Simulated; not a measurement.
# Sb₂S₃: density of states, PBEsol, RPBE and LDA

Stibnite (Sb₂S₃) (space group Pnma, No. 62), with a = 11.311 Å, b = 3.839 Å and c = 11.223 Å. The same cell was run with PBEsol, RPBE and LDA. Each set counts from its own valence-band top. Curves are smoothed (Gaussian, σ = 0.1 eV).

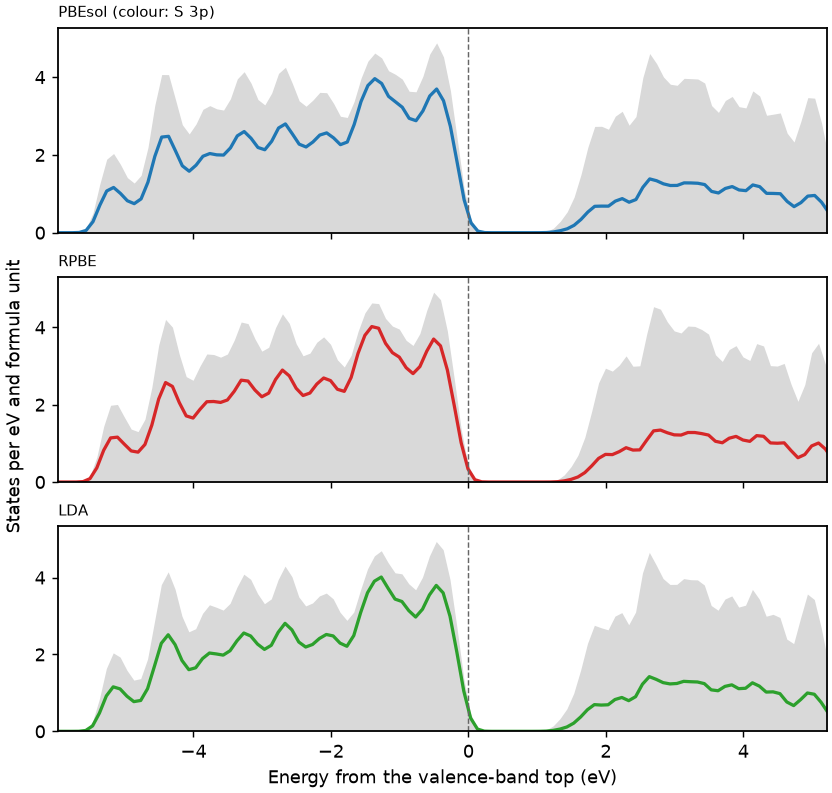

Means are taken over the group of filled bands that holds most of a shell.

| level | gap (eV) | mean energy of filled S 3p (eV) |
| --- | --- | --- |
| PBEsol | 1.24 | −2.31 |
| RPBE | 1.36 | −2.33 |
| LDA | 1.22 | −2.27 |

RPBE gives the widest gap, 1.36 eV, and LDA the narrowest, 1.22 eV. The mean energies in the table differ by less than 0.1 eV.

Spin–orbit coupling is left out; with Sb it would split and shift some states.

Unless a measurement is named, the values are calculated.

What the underlying runs cost (SCF, bands and DOS, Sb2S3, 20 atoms, k-mesh 2×6×2, cutoff 420 eV, dense mesh 4×10×4), all on 2 threads of Arm Neoverse V2, shared host:

| level | wall time |
| --- | --- |
| PBEsol | 4.8 min |
| RPBE | 4.7 min |
| LDA | 4.7 min |
